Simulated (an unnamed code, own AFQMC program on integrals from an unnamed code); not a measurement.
# ZrSi+ (sextet): quantum Monte Carlo beside coupled cluster, def2-TZVP

Aim: compute ZrSi+ (sextet) with auxiliary-field quantum Monte Carlo on the same integrals as coupled cluster, and set the energies side by side.

The runs use the unnamed code, Gaussian basis, and an in-house AFQMC program on its integrals; all values are calculated; def2-TZVP, frozen cores.

Plan: CCSD(T) on UHF; PBE (unrestricted); CCSDT(Q) on UHF; r2SCAN (unrestricted); PBE0 (unrestricted); B3LYP (unrestricted); wB97M-V (unrestricted); B2PLYP (unrestricted); Phaseless AFQMC, CISD trial on UHF; Phaseless AFQMC, single-determinant trial on UHF; Free-projection AFQMC, CISD trial on UHF.

### Step 1. The geometry

The geometry is a PBE0/def2-TZVP stationary point (not a proven minimum). No spin-orbit coupling is included. Elements past krypton take def2 core potentials.

2 atoms, charge 1, spin multiplicity 6.

Atoms are counted from 1 here; the program's logs count them from 0.

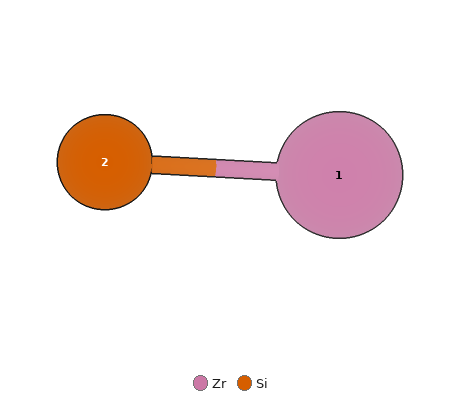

The geometry (zirconium pink, silicon orange); atoms are numbered from 1 in the order of the file.

### Step 2. CCSD(T) on UHF

File in.yaml:

```yaml
crystal:
  periodic: [false, false, false]
  atoms:
    - {symbol: Zr, position_ang: [0.000000, 0.000000, 0.000000]}
    - {symbol: Si, position_ang: [0.000000, 0.000000, 2.521600]}
basis:
  gaussian: {orbitals: def2-TZVP}
total_charge: 1
magnetization: {spin_polarized: true, initial_magnetization: 5}
correlation: {method: ccsd_t, electrons: outside_noble_gas, hamiltonian_folder: ham}
```

On the command line:

```
$ dft run in.yaml --threads 1 --pin off --events-out ev --progress --plain --max-ram 24576MiB --backend cuda --devices 0, --max-vram 18GiB
```

What it wrote, cut to the lines that bear on the results:

```text
Functional definition: HF
  name "HF"
  cite "Fock, Z. Phys. 61, 126 (1930) doi:10.1007/BF01340294"
  parent pbe
[...]
584 factors; integrals over basis functions are off by at most 1.3e-3 eV
[...]
mean field -9119.85101301 eV, -335.1483430710 hartree, gradient 2.9e-6 eV, S^2 8.757842; 25 other end points of the search recorded, 0 dependent functions left out
determinant -9119.85101301 eV, -335.1483430710 hartree, with singles and doubles -9123.07110417 eV, -335.2666792387 hartree
determinant -9119.14936222 eV, -335.1225578802 hartree, with singles and doubles -9122.18120378 eV, -335.2339760022 hartree
determinant -9119.03787219 eV, -335.1184606971 hartree, with singles and doubles -9122.32057560 eV, -335.2390978224 hartree
determinant -9119.03381584 eV, -335.1183116288 hartree, with singles and doubles -9122.10235528 eV, -335.2310783736 hartree
determinant -9118.68858272 eV, -335.1056245460 hartree, with singles and doubles -9121.89676318 eV, -335.2235230032 hartree
determinant -9118.10792201 eV, -335.0842856583 hartree, with singles and doubles -9121.16431956 eV, -335.1966061965 hartree
determinant -9118.03776097 eV, -335.0817072876 hartree, with singles and doubles -9121.02741614 eV, -335.1915750887 hartree
determinant -9117.98083296 eV, -335.0796152218 hartree, with singles and doubles -9120.73678525 eV, -335.1808946006 hartree
determinant -9117.95370637 eV, -335.0786183379 hartree, with singles and doubles -9120.84502718 eV, -335.1848724179 hartree
determinant -9117.93335154 eV, -335.0778703119 hartree, with singles and doubles -9120.70931205 eV, -335.1798849792 hartree
determinant -9117.79085104 eV, -335.0726335151 hartree, with singles and doubles -9120.93772870 eV, -335.1882791360 hartree
determinant -9117.12961452 eV, -335.0483335211 hartree, with singles and doubles -9119.76502194 eV, -335.1451829576 hartree
determinant -9117.12735770 eV, -335.0482505847 hartree, with singles and doubles -9119.76386290 eV, -335.1451403636 hartree
determinant -9116.79711998 eV, -335.0361145723 hartree, with singles and doubles -9120.19547209 eV, -335.1610017088 hartree
9 core orbitals not correlated: weight in the atoms' cores, before any rotation towards them, 0.998 or more for the frozen orbitals, at most 0.001 for the correlated occupied ones
reference -9119.85101301 eV, -335.1483430710 hartree; 6, 1 occupied and 62, 67 virtual orbitals, 584 factors
second order -2.61808661 eV of doubles, -0.00000000 eV of singles
cycle   1  -3.18907755 eV  change   -1.5e-1 eV  update   1.7e-2
[...]
cycle  12  -3.19773086 eV  change   -3.2e-6 eV  update   7.3e-6
perturbative correction -0.18981857 eV, -0.0069757039 hartree
Total energy: -9123.23856244 eV, -335.2728332165 hartree
```

Run time: 12 s. Hardware: 1 × NVIDIA H100 80GB HBM3 with 1 thread of AMD EPYC 7R13 (Zen 3), shared host; peak host memory 0.83 GiB.

From the report: ⟨S²⟩ of the determinant 8.758 (pure sextet: 8.75); correlation -3.3875 eV; T1 0.037; largest double amplitude 0.05.

This run also writes the integrals to the folder ham.

### Step 3. PBE (unrestricted)

in.yaml: that of step 2 with these lines changed.

```diff
@@ -9,2 +9,3 @@
 magnetization: {spin_polarized: true, initial_magnetization: 5}
-correlation: {method: ccsd_t, electrons: outside_noble_gas, hamiltonian_folder: ham}
+hamiltonian: {xc: {name: PBE}}
+output: {orbitals: {seedname: orbitals}}
```

On the command line:

```
$ dft run in.yaml --threads 1 --pin off --events-out ev --progress --plain --max-ram 8192MiB --backend cpu
```

What it wrote:

```text
Functional definition: PBE
  name "PBE"
  cite "Perdew, Burke & Ernzerhof, Phys. Rev. Lett. 77, 3865 (1996) doi:10.1103/PhysRevLett.77.3865"
  parent pbe
  parameter kappa = 0.804
  parameter beta = 0.06672455060314922
  exchange = pbe_x(kappa = kappa, mu = beta*pi^2/3)
  correlation = pbe_c(beta = beta)
573 factors; their error is unknown
mean field evaluation 1: about -9137.7823 eV, gradient 2.6e1 eV
mean field evaluation 2: about -9121.1279 eV, gradient 4.7e1 eV
mean field evaluation 4: about -9142.3614 eV, gradient 8.1e0 eV
mean field evaluation 8: about -9142.8808 eV, gradient 4.9e-2 eV
mean field evaluation 16: about -9142.8808 eV, gradient 6.6e-5 eV
mean field evaluation 32: about -9141.8530 eV, gradient 4.5e-4 eV
mean field evaluation 64: about -9141.9410 eV, gradient 7.7e-1 eV
mean field evaluation 96: about -9142.2188 eV, gradient 1.4e-1 eV
mean field -9142.88081067 eV, -335.9946725250 hartree, gradient 4.7e-6 eV, S^2 8.750955; 10 other end points of the search recorded, 0 dependent functions left out
reference -9142.88085257 eV, -335.9946740649 hartree; 15, 10 occupied and 62, 67 virtual orbitals, 573 factors
Total energy: -9142.88085257 eV, -335.9946740649 hartree
```

It took 14 s on 1 thread of AMD EPYC 7R13 (Zen 3), shared host; peak memory 0.73 GiB.

From the report: ⟨S²⟩ of the determinant 8.751 (pure sextet: 8.75).

### Step 4. CCSDT(Q) on UHF

in.yaml: that of step 3 with these lines changed.

```diff
@@ -9,3 +9,2 @@
 magnetization: {spin_polarized: true, initial_magnetization: 5}
-hamiltonian: {xc: {name: PBE}}
-output: {orbitals: {seedname: orbitals}}
+correlation: {method: ccsdt_q, electrons: outside_noble_gas}
```

On the command line:

```
$ dft run in.yaml --threads 1 --pin off --events-out ev --progress --plain --max-ram 24576MiB --backend cuda --devices 0, --max-vram 18GiB
```

What it wrote, cut to the lines that bear on the results:

```text
Functional definition: HF
  name "HF"
  cite "Fock, Z. Phys. 61, 126 (1930) doi:10.1007/BF01340294"
  parent pbe
[...]
1026 factors; integrals over basis functions are off by at most 2.0e-7 eV
[...]
mean field -9119.85102295 eV, -335.1483434365 hartree, gradient 7.9e-6 eV, S^2 8.757842; 25 other end points of the search recorded, 0 dependent functions left out
determinant -9119.85102295 eV, -335.1483434365 hartree, with singles and doubles -9123.07110924 eV, -335.2666794250 hartree
determinant -9119.14937111 eV, -335.1225582068 hartree, with singles and doubles -9122.18120946 eV, -335.2339762112 hartree
determinant -9119.03788291 eV, -335.1184610911 hartree, with singles and doubles -9122.32058291 eV, -335.2390980911 hartree
determinant -9119.03382460 eV, -335.1183119510 hartree, with singles and doubles -9122.10236186 eV, -335.2310786152 hartree
[...]
determinant -9117.12962230 eV, -335.0483338071 hartree, with singles and doubles -9119.76502909 eV, -335.1451832205 hartree
determinant -9117.12736555 eV, -335.0482508730 hartree, with singles and doubles -9119.76387109 eV, -335.1451406645 hartree
determinant -9116.79712991 eV, -335.0361149370 hartree, with singles and doubles -9120.19547781 eV, -335.1610019190 hartree
9 core orbitals not correlated: weight in the atoms' cores, before any rotation towards them, 0.998 or more for the frozen orbitals, at most 0.001 for the correlated occupied ones
reference -9119.85102295 eV, -335.1483434365 hartree; 6, 1 occupied and 62, 67 virtual orbitals, 1026 factors
second order -2.61807802 eV of doubles, -0.00000000 eV of singles
cycle   1  -2.99949328 eV  change   -3.8e-1 eV  update   8.5e-2
[...]
cycle  21  -3.42991495 eV  change   -3.7e-7 eV  update   8.3e-7
perturbative correction -0.01389371 eV, -0.0005105844 hartree
Total energy: -9123.29483161 eV, -335.2749010703 hartree
```

It took 20 s on 1 × NVIDIA H100 80GB HBM3 with 1 thread of AMD EPYC 7R13 (Zen 3), shared host; peak host memory 0.85 GiB.

From the report: ⟨S²⟩ of the determinant 8.758 (pure sextet: 8.75); correlation -3.4438 eV; T1 0.039; largest double amplitude 0.06.

### Step 5. r2SCAN (unrestricted)

in.yaml: that of step 4 with these lines changed.

```diff
@@ -9,2 +9,2 @@
 magnetization: {spin_polarized: true, initial_magnetization: 5}
-correlation: {method: ccsdt_q, electrons: outside_noble_gas}
+hamiltonian: {xc: {name: r2SCAN}}
```

On the command line:

```
$ dft run in.yaml --threads 1 --pin off --events-out ev --progress --plain --max-ram 8192MiB --backend cpu
```

What it wrote, cut to the lines that bear on the results:

```text
Functional definition: r2SCAN
  name "r2SCAN"
  cite "Furness, Kaplan, Ning, Perdew & Sun, J. Phys. Chem. Lett. 11, 8208 (2020) doi:10.1021/acs.jpclett.0c02405"
  cite "Furness, Kaplan, Ning, Perdew & Sun, J. Phys. Chem. Lett. 11, 9248 (2020) doi:10.1021/acs.jpclett.0c03077"
  parent r2scan
[...]
573 factors; their error is unknown
[...]
mean field -9146.50030402 eV, -336.1276864520 hartree, gradient 3.9e-6 eV, S^2 8.752598; 13 other end points of the search recorded, 0 dependent functions left out
reference -9146.50031998 eV, -336.1276870388 hartree; 15, 10 occupied and 62, 67 virtual orbitals, 573 factors
Total energy: -9146.50031998 eV, -336.1276870388 hartree
```

It took 48 s on 1 thread of AMD EPYC 7R13 (Zen 3), shared host; peak memory 0.73 GiB.

From the report: ⟨S²⟩ of the determinant 8.753 (pure sextet: 8.75).

### Step 6. PBE0 (unrestricted)

in.yaml: that of step 5 with these lines changed.

```diff
@@ -9,2 +9,3 @@
 magnetization: {spin_polarized: true, initial_magnetization: 5}
-hamiltonian: {xc: {name: r2SCAN}}
+hamiltonian: {xc: {name: PBE0}}
+output: {orbitals: {seedname: orbitals}}
```

Same command.

What it wrote:

```text
Functional definition: PBE0
  name "PBE0"
  cite "Adamo & Barone, J. Chem. Phys. 110, 6158 (1999) doi:10.1063/1.478522"
  cite "Perdew, Burke & Ernzerhof, Phys. Rev. Lett. 77, 3865 (1996) doi:10.1103/PhysRevLett.77.3865"
  parent pbe
  parameter a = 0.25
  parameter kappa = 0.804
  parameter beta = 0.06672455060314922
  exchange = (1 - a)*pbe_x(kappa = kappa, mu = beta*pi^2/3) + a*exact_x
  correlation = pbe_c(beta = beta)
667 factors; their error is unknown
mean field evaluation 1: about -9141.0348 eV, gradient 1.8e1 eV
mean field evaluation 2: about -9141.1088 eV, gradient 1.8e1 eV
mean field evaluation 4: about -9142.9072 eV, gradient 1.2e0 eV
mean field evaluation 8: about -9142.9205 eV, gradient 5.5e-2 eV
mean field evaluation 16: about -9142.9739 eV, gradient 9.4e-5 eV
mean field -9142.97389829 eV, -335.9980934319 hartree, gradient 2.2e-5 eV, S^2 8.751918; 3 other end points of the search recorded, 0 dependent functions left out
reference -9142.97392937 eV, -335.9980945740 hartree; 15, 10 occupied and 62, 67 virtual orbitals, 667 factors
Total energy: -9142.97392937 eV, -335.9980945740 hartree
```

Run time: 3.5 s. Hardware: 1 thread of AMD EPYC 7R13 (Zen 3), shared host; peak memory 1.6 GiB.

From the report: ⟨S²⟩ of the determinant 8.752 (pure sextet: 8.75).

### Step 7. B3LYP (unrestricted)

in.yaml: that of step 6 with these lines changed.

```diff
@@ -9,3 +9,2 @@
 magnetization: {spin_polarized: true, initial_magnetization: 5}
-hamiltonian: {xc: {name: PBE0}}
-output: {orbitals: {seedname: orbitals}}
+hamiltonian: {xc: {name: B3LYP}}
```

Same command.

What it wrote, cut to the lines that bear on the results:

```text
Functional definition: B3LYP
  name "B3LYP"
  cite "Stephens, Devlin, Chabalowski & Frisch, J. Phys. Chem. 98, 11623 (1994) doi:10.1021/j100096a001"
  cite "Becke, Phys. Rev. A 38, 3098 (1988) doi:10.1103/PhysRevA.38.3098"
  cite "Lee, Yang & Parr, Phys. Rev. B 37, 785 (1988) doi:10.1103/PhysRevB.37.785"
  cite "Vosko, Wilk & Nusair, Can. J. Phys. 58, 1200 (1980) doi:10.1139/p80-159"
[...]
616 factors; their error is unknown
[...]
mean field -9147.29149490 eV, -336.1567621808 hartree, gradient 2.4e-5 eV, S^2 8.751153; 5 other end points of the search recorded, 0 dependent functions left out
reference -9147.29168558 eV, -336.1567691881 hartree; 15, 10 occupied and 62, 67 virtual orbitals, 616 factors
Total energy: -9147.29168558 eV, -336.1567691881 hartree
```

Run time: 4 s. Hardware: 1 thread of AMD EPYC 7R13 (Zen 3), shared host; peak memory 1.6 GiB.

From the report: ⟨S²⟩ of the determinant 8.751 (pure sextet: 8.75).

[end of part 1 of 2]
